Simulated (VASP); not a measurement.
# Infrared lines of SnSe₂

SnSe₂ (space group P3̄m1, No. 164), with a = 3.825 Å and c = 6.133 Å. The modes were computed with PBEsol in VASP (12 × 12 × 8 k-points), at the computed lattice constants. Each line is drawn with a width of 6 cm⁻¹, chosen for the plot; the lines are those of transverse modes, and the longitudinal ones of polar modes lie higher.

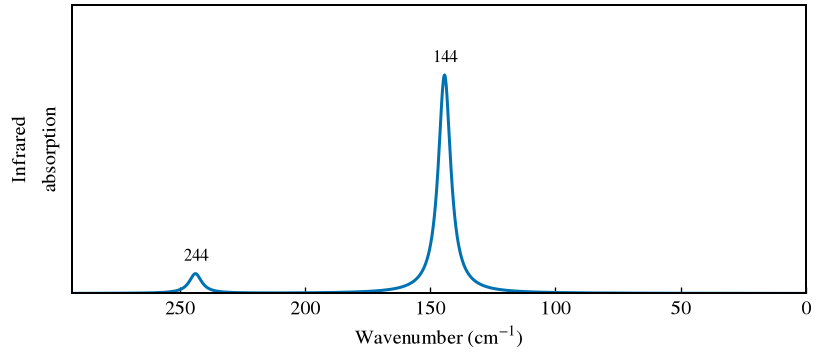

## Exercises

1. At which wavenumber is the strongest infrared line?
2. How many lines does the infrared spectrum show, counting those above 3 % of the strongest?

## Answers

1. 144.3 cm⁻¹.
2. Two, although there are 6 optical modes at the zone centre.

Its layers are held together partly by dispersion forces, which PBEsol leaves out, so spacings and soft modes between them are uncertain.

Cost of the run (VASP, DFPT phonons and dielectric response, PBEsol, SnSe2, 3 atoms, k-mesh 12×12×8, cutoff 500 eV): 44 min of wall time on 4 MPI ranks of AMD EPYC 7R43 (Zen 3), shared host.
